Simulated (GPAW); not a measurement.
# The O K absorption edge of BaTiO₃ beside the emission into the same level

Barioperovskite (BaTiO₃), orthorhombic, space group Amm2 (No. 38), with a = 3.986 Å, b = 5.674 Å and c = 5.690 Å. The nearest neighbours of the O atom in question are two Ti at 1.93 to 2.09 Å. GPAW gave the spectrum, with LDA and dipole transitions into the empty bands. The core level stays filled, so the final states are those of the ground state. The lines are broadened by a Gaussian of 0.9 eV full width that widens to 3.5 eV at 25 eV.

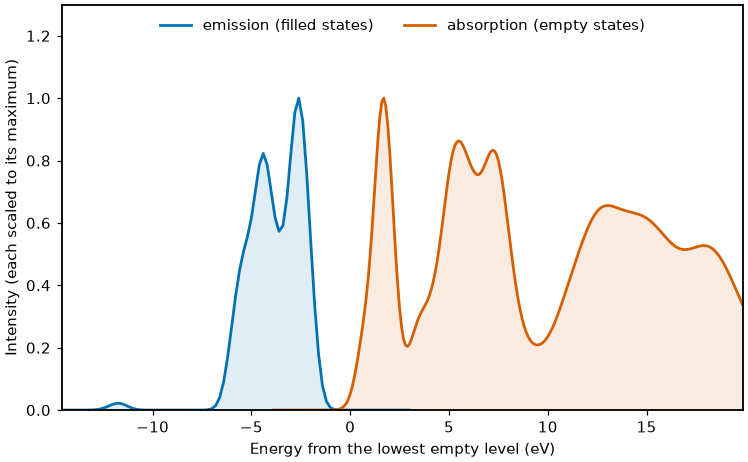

The emission is strongest 2.6 eV below the lowest empty level, the absorption 1.7 eV above it. Between them lies the band gap, 1.8 eV on the mesh used (too small, as usual with LDA). Both parts show the p character at the O atom: emission that of the filled bands, absorption that of the empty ones. Such bands belong to the neighbours as well. This is one of two inequivalent O sites, and a measured spectrum would be the sum over all. The missing core hole would change the absorption, in the first few eV most of all. BaTiO₃ takes this structure only under other conditions, such as another temperature or pressure, or with additions.

Unless a measurement is named, the values are calculated.

Measured cost of the runs behind these results (GPAW, LDA, BaTiO3, 5 atoms, k-mesh 6×6×6, cutoff 500 eV), all on 8 MPI ranks of Arm Neoverse V2, shared host:

| run | spectrum's k-mesh | empty bands | wall time |
| --- | --- | --- | --- |
| SCF | – | – | 10 s |
| core-level spectrum | 6×6×6 | 47 | 22 s |
